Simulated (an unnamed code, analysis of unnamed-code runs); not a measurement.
# Bi_Al (+1) in a 72-atom cell of AlN (P6_3mc), part 2 of 2

Aim: the structure, spin and electronic states of Bi_Al in AlN (P6_3mc) with charge +1. The model is a cell of 72 host atoms with 1 Al taken out and 1 Bi put in.

unnamed code; plane-wave PAW DFT, PBE; relaxation and single points of a defect supercell at fixed charge in a uniform background.

So far: The starting structure; Relaxation, PBE.

### Step 3. Single point

Level of this step: plane-wave PAW DFT, PBE; single point of a charged defect supercell on the structure relaxed with PBE; PAW set soft_1 (unnamed code).

The relaxed structure is kept and the sampling changed to a 2×2×2 shifted mesh. This run also reports how far each state near the gap is spread, and the spin density at the nuclei.

The sampling is now a 2×2×2 shifted mesh.

File qp1_M1.point/input.yaml:

```yaml
crystal:
  checkpoint: "../qp1_M1.relax_smeared.run"
  host: checkpoint
total_charge: 1
basis:
  ecutwfc: 420
  xc_grid: 2
hamiltonian:
  xc: pbe
  pseudopotentials: { kind: paw, paw: { folder: soft_1 } }
kpoints:
  mp_grid: { grid: [2, 2, 2], shift: [0.5, 0.5, 0.5] }
magnetization:
  spin_polarized: true
  initial_magnetization: 1
  spin_locking: { lock_magnetization: hard }
scf:
  occupations: { method: fermi_dirac, width: 0.01 }
  max_iter: 80
output:
  forces: true
  eigenvalues: true
  charged_corrections:
    epsilon: [4.49, 4.49, 4.72]
    static_epsilon: [8.15, 8.15, 9.65]
    defect_position: [0.444444, 0.555556, 0.499618]
  eigenstates: { localisation: true }
  populations: true
  efg: {}
  band_densities: [{ bands: [v1, v1] }, { bands: [c1, c1] }]
  write_density: true
  write_potential: true
  volumetric_format: npy
checkpoint:
  read: "../qp1_M1.relax_smeared.run"
  write: "../qp1_M1.point.run"
  compress: false
  write_wavefunctions: false
  write_every: 100000
```

Launch:

```
> dft run input.yaml --threads 4 --pin off --max-ram 7536MiB --backend cpu --events-out ev --progress --plain --runs-dir out
```

Numbers of over 12 decimals in the logs are rounded to 6 here.

The program printed:

```text
[...]
Warning: the atoms were moved onto the symmetric positions of the space group found under crystal.symmetry.tolerance 1.0e-5 (fractional; [...]
Warning: crystal.symmetry: narrowed to the stabiliser of the k-point mesh — unitary ops 6 → 2; [...]
Warning: checkpoint.read: the run can stay near the saved state's solution: 24 site(s) moved relative to the saved geometry (max |Δs| = 6.427e-6 fractional); [...]
crystal.checkpoint: the structure is that of <dir>, a `relax` run, at its step 6: its result, under pbe at a charge of 1 e; 72 atoms read, 0 with a starting moment; crystal.structure_sha256 for this input is
Bi: output.efg is read without spin–orbit coupling, which moves field gradients at and beside such atoms by some per cent and up to a factor of two; PAW files take it under magnetization.noncollinear and magnetization.spin_orbit
[...]
Crystal: 72 atoms, lattice volume = 766.132 Å³
Basis set: ecut = 420 eV, 14913 PW (Γ), exchange–correlation on 128×128×144 points (8 copies of the dense FFT grid, shifted against one another)
Bands: 222, of which v1, the nominal top of the filled ones, is band 150 counted from 1 (149 counted from 0)
Symmetry: 2 space group operations
k-points: 3 of 8 (time reversal used)
[...]
Starting moments: Σ|m| = 1 μB on 72 of 72 sites; this step starts from the density that it was given
[...]
iter 1 solved again at ethr=4.06e-5 eV; its pass at ethr=3.10e-3 eV (dr2=1.21e-1 eV) is discarded
[...]
SCF iter   9: F=-45137.189848 eV  HF=-45137.189848 eV  |F-HF|=1.75e-9  |Δ(HF+E_count)|=   1.83e-8  Δρ=2.98e-7 (↑2.98e-7 ↓2.94e-7)  dr2=2.65e-9  dr2_m=6.12e-12  M=1.000 μB ∫|m|=1.137 μB  ethr=8.98e-12  ⟨swp⟩=6.0  Hψ=5595  notcnv=0
SCF 1 converged in 9 iterations: F = -45137.189848 eV  dr2 = 2.65e-9
[...]
SCF converged after 9 iterations
Stability checked in part: among states of this total moment the steps that led to this state did not find it unstable. No probe was made; neither looks for a lower state of another moment (fixed_total_moment; see scf.lower_state_search)
Magnetization: 1.0000 μB (150.0000 up, 149.0000 down)
Absolute magnetization: 1.1311 μB (∫|ρ↑−ρ↓|, with the PAW one-centre terms)
[...]
Per-site moments (μB) at R_I (Å): [(0.000101589, 0.780572), (4.0056665671311846e-5, 0.766755), (-0.000483534, 0.782170), [... 69 left out ...]
Free energy (F): -45137.189848 eV
[...]
Internal energy: -45137.189848 eV  (E = F + TS)
E sigma→0 (E₀):  -45137.189848 eV
Fermi energy:    9.212596 (↑ 10.313205, ↓ 8.267783) eV
[...]
--- Forces (eV/Å), atoms counted from 1 ---
  atom   1  Al     0.00048769     0.01160515     0.06983953
  atom   2  Al     0.06105765     0.02399347     0.09782890
  [... 7 atoms left out ...]
  atom  10  Al     0.05513839     0.04594451     0.09986763
  atom  11  N     -0.15520603    -0.08578376    -0.07401908
  [... 22 atoms left out ...]
  atom  34  Bi    -0.00181697     0.00104903     0.07601166
  atom  35  N      0.16181639    -0.09342473    -0.07372420
  atom  36  N     -0.00113709     0.00065650    -0.07362134
  [... 3 atoms left out ...]
  atom  40  N     -0.00137764     0.00079538    -0.05847537
  [... 1 atom left out ...]
  atom  42  Al    -0.01221991    -0.07072350     0.09986763
  atom  43  N     -0.00331211     0.17730424    -0.07401908
  [... 14 atoms left out ...]
  atom  58  Al    -0.05508183     0.04687539     0.10049858
  [... 7 atoms left out ...]
  atom  66  Al     0.00974987    -0.06487421     0.09782890
  [... 6 atoms left out ...]
  max |Σ_I F_I| component: 1.03e-4 eV/Å
--- PAW observables at the nuclei: V_zz in 10²¹ V/m², potentials from the cell's mean, atoms counted from 1 ---
  [... 18 lines on atoms farther from the defect left out ...]
  atom  10  Al V_zz =    -1.129367   η = 0.2849   by run symmetry: allowed
            electrostatic potential = -1231.546851 V   contact ρ = 10126.451444 e/Å³   contact ρ_s (e/Å³): all electrons -0.023084, valence -0.023378
  atom  11  N  V_zz =    +3.771415   η = 0.0161   by run symmetry: allowed
[...]
atom  34  Bi V_zz =    +9.572274   η = 0.0346   by run symmetry: allowed
[...]
atom  35  N  V_zz =    +3.789476   η = 0.0123   by run symmetry: allowed
[...]
atom  36  N  V_zz =    +0.155659   η = 0.1063   by run symmetry: allowed
[...]
atom  40  N  V_zz =    +3.305697   η = 0.0050   by run symmetry: allowed
[...]
atom  42  Al V_zz =    -1.129367   η = 0.2849   by run symmetry: allowed
[...]
atom  43  N  V_zz =    +3.771415   η = 0.0161   by run symmetry: allowed
[...]
atom  58  Al V_zz =    -1.126097   η = 0.2949   by run symmetry: allowed
[...]
atom  66  Al V_zz =    -1.121824   η = 0.2954   by run symmetry: allowed
[...]
F Makov-Payne    = n/a  (the rows are of the electrons' constant alone; dft place-levels tells what screens the charge)
[...]
--- Band table (eV; the first three rows and the last of 6) ---
[...]
[... further k-points left out ...]
--- Löwdin populations: 72 sites ---
  site symbol       q [e]    m [muB]
     0     Al      1.9127     0.0004
     1     Al      1.9321    -0.0004
  [... 7 atoms left out ...]
     9     Al      1.9322    -0.0008
    10      N      5.9367     0.1824
  [... 22 atoms left out ...]
    33     Bi     13.5197     0.1235
    34      N      5.9364     0.1829
    35      N      6.0069    -0.0021
  [... 3 atoms left out ...]
    39      N      5.9376     0.2320
  [... 1 atom left out ...]
    41     Al      1.9322    -0.0008
    42      N      5.9367     0.1824
  [... 14 atoms left out ...]
    57     Al      1.9322    -0.0008
  [... 7 atoms left out ...]
    65     Al      1.9321    -0.0004
  [... 6 atoms left out ...]
  spilling = 0.007456 (of n_electrons = 299.000000)
--- Band densities, each state counted as filled ---
  window                                       electrons  max residual (eV)  cut levels
  bands: [v1, v1]                    1.000000 + 1.000000             6.4e-5           0
  bands: [c1, c1]                    1.000000 + 1.000000             7.3e-5           0
```

Run time: 80 s. Hardware: 4 threads of Arm Neoverse V2, shared host; peak memory 3.5 GiB.

The column dr2 measures how far the density is from self-consistency, as an energy; F and HF (Harris–Foulkes) agree once it is small.

Under PBE at a 2×2×2 shifted mesh the largest force component on this structure is 0.18 eV/Å, so it isn't at rest in these settings.

States next to the filling edge at the first k-point, on the run's own zero (eigenstates.tsv). The participation number counts the atoms that a state is spread over, of 72; bands count from 0.

```
spin  band  energy (eV)  occupation  participation  largest share on  share
down   143        6.759        1.00           41.7                N7   0.05
down   144        6.785        1.00           40.1               N68   0.05
down   145        6.950        1.00           43.1               N31   0.04
down   146        6.989        1.00           41.6               N12   0.04
down   147        6.993        1.00           39.9               N28   0.05
down   148        7.113        1.00           44.9               N12   0.03
down   149        9.520        0.00            7.5               N40   0.19
down   150       11.789        0.00           13.2              Bi34   0.21
down   151       11.945        0.00           11.8              Bi34   0.23
down   152       12.352        0.00           20.9              Bi34   0.17
down   153       12.631        0.00           63.8                N3   0.03
  up   144        6.767        1.00           39.4               N68   0.05
  up   145        6.934        1.00           41.5               N63   0.04
  up   146        6.961        1.00           39.2                N4   0.05
  up   147        6.984        1.00           36.8               N63   0.05
  up   148        7.094        1.00           43.6               N24   0.04
  up   149        9.028        1.00            7.4               N40   0.19
  up   150       11.638        0.00           11.7              Bi34   0.23
  up   151       11.790        0.00           10.4              Bi34   0.25
  up   152       12.243        0.00           14.2              Bi34   0.22
  up   153       12.617        0.00           62.8                N3   0.03
  up   154       12.681        0.00           57.5              Bi34   0.05
```

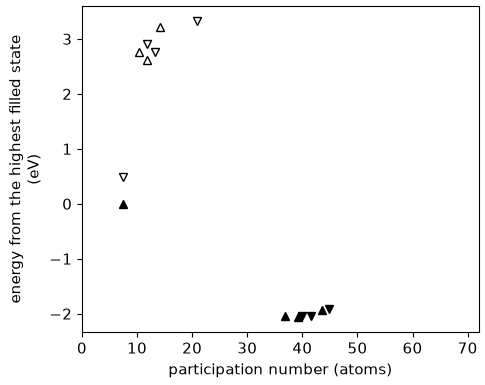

States next to the filling edge at the first k-point: energy against spread. Filled marks are occupied, open marks empty; triangles up and down are the spins.

Under PBE at the first k-point of a 2×2×2 shifted mesh, the highest filled state is spin up, spread over 7 of 72 atoms, and the lowest empty one, 0.49 eV above it, is spin down, spread over 7 of 72 atoms.

Löwdin populations of the atoms near the centre, and their excess over far atoms of the same element, which can also hold differences between inequivalent host sites (the log counts sites from 0):

```
atom  distance from the centre (Å)  electrons  excess
Bi34                          0.03     13.520       -
 N43                          2.15      5.937  -0.075
 N35                          2.15      5.936  -0.075
 N11                          2.16      5.937  -0.075
 N40                          2.27      5.938  -0.074
 N36                          3.07      6.007  -0.005
Al66                          3.18      1.932   0.018
Al42                          3.19      1.932   0.018
```

The largest moments in the atoms' spheres: N40 0.18, N35 0.14, N11 0.14, N43 0.14, Bi34 0.08, N59 0.01 μB.

Contact couplings A = (2/3) μ0 ge μB gN μN ρs / (2S h), for each element's most abundant magnetic isotope:

```
atom  isotope  distance from the centre (Å)  contact spin density (e/Å³)  A (MHz)
Bi34    209Bi                          0.03                          169  18325.7
 N40      14N                          2.27                        0.650     31.1
 N11      14N                          2.16                        0.576     27.6
 N43      14N                          2.15                        0.576     27.6
 N35      14N                          2.15                        0.571     27.3
Al37     27Al                          3.21                      -0.0407     -7.0
Al13     27Al                          3.21                      -0.0407     -7.0
Al45     27Al                          3.21                      -0.0407     -7.0
 Al9     27Al                          3.21                      -0.0238     -4.1
Al41     27Al                          3.21                      -0.0238     -4.1
```

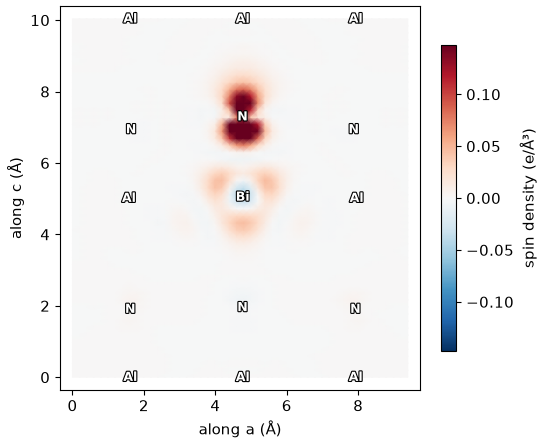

Spin density in the ac plane at fractional y = 0.556, through the centre, with atoms of Al and N and Bi within 0.45 Å of it.

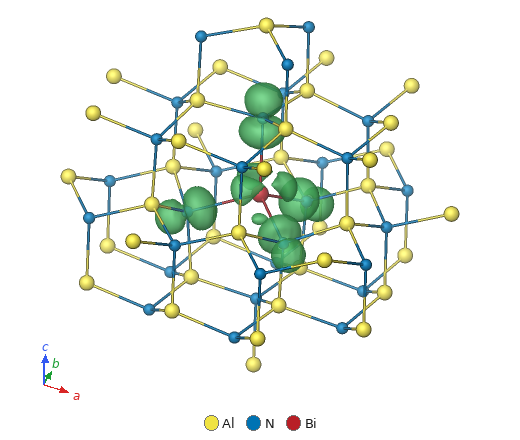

Surfaces of spin density = ±0.039 e/Å³, which hold about 50 % of the integral of its size. The two colours are the two signs. Atoms within 5.5 Å of the centre are drawn.

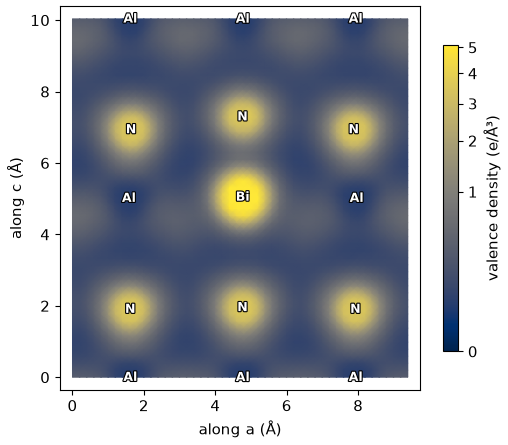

Valence density in the ac plane at fractional y = 0.556, through the centre, with atoms of Al and N and Bi within 0.45 Å of it. It is the smooth field of the valence electrons, not physical close to the nuclei. The colour scale is stretched toward low values.

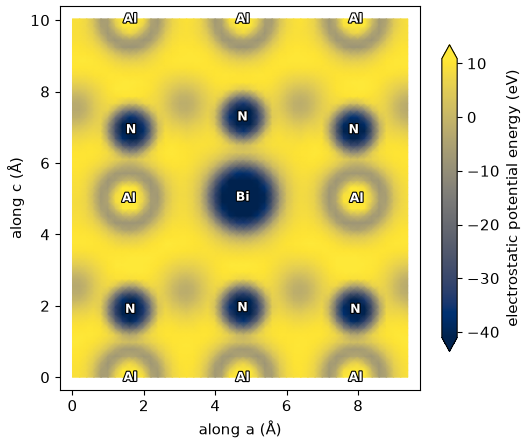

Electrostatic potential energy in the ac plane at fractional y = 0.556, through the centre, with atoms of Al and N and Bi within 0.45 Å of it. With pseudopotentials it is smooth inside the atoms' cores, unlike the true potential.

From the caveats of place-levels on the PBE run of this state at a 2×2×2 shifted mesh, each cut to its opening words:

- charge +1 (1 μB): its sublattices stand up to 0.0063 Å off the host's, which by the two runs' forces adds about -0.01 eV to its energy against the host's, and moves the band [...]
- charge +1 (1 μB): its displacements don't fall off away from the defect: farther atoms stand 0.023 Å off the host's places

### Step 4. Summary of results

* charge: +1
* total moment: 1.00 μB, locked in the input
* energy gained in the first finished relaxation of this state as set up: 6.33 eV, from the randomly displaced start
* largest displacement from the ideal sites: 0.36 Å
* neighbours of Bi34: N 2.16, N 2.16, N 2.16, N 2.24, N 3.10, Al 3.19, Al 3.19, Al 3.19, Al 3.19, Al 3.19, Al 3.19, Al 3.19, Al 3.19, Al 3.19 Å
* correction by place-levels, image charge and alignment (PBE): 0.64 eV
* move of Bi34 off its site: 0.03 Å
* highest filled state at the first k-point: spin up, spread over 7 of 72 atoms
* lowest empty state at the first k-point: 0.49 eV above it, spin down, spread over 7 of 72 atoms
* largest moment in an atom's sphere: 0.18 μB on N40

In words: At charge +1 the cell relaxes by 6.33 eV from its start (a figure that depends in part on that start) in its first finished relaxation; after the last one (PBE) atoms stand up to 0.36 Å from the ideal sites; at the first k-point the highest filled state is spread over 7 of 72 atoms and the lowest empty one lies 0.49 eV above it. place-levels (PBE) holds charge +1 at 1 μB, and puts (+1/0) at 1.68 eV above the valence top, with a gap of 4.02 eV. The energy fell by 6.328 eV from the randomly displaced start; against the sites as typed, N40 ends farthest off, by 0.36 Å, once the mean shift is taken out. Against a neutral run at the same places, place-levels reads the difference in charge as narrow (1.17 Å where it is widest against the cell, wide from 1.41 Å); the carrier so read can be that of either run. Keep in mind: PBE makes the gap too small and tends to spread out bound carriers; spin–orbit coupling, which can matter with heavy atoms, is left out; force components of up to 0.18 eV/Å remain in a run at the final settings.

[Logs are printed without paths, hosts, clocks, repeated set-up lines and the standing remarks that a program may print on its own settings, such as how far it seeks lower states.]

[Hosts, paths, dates, database ids (printed as entryN), source tags and the programs' standing remarks are cut or masked in the printed files.]

[A defect's name tells the site on which it was built; relaxed atoms can leave that site.]

[For some hosts the program warned that the k-mesh of the response run may be too coarse for force constants and the static dielectric constant; such warnings are not shown here.]
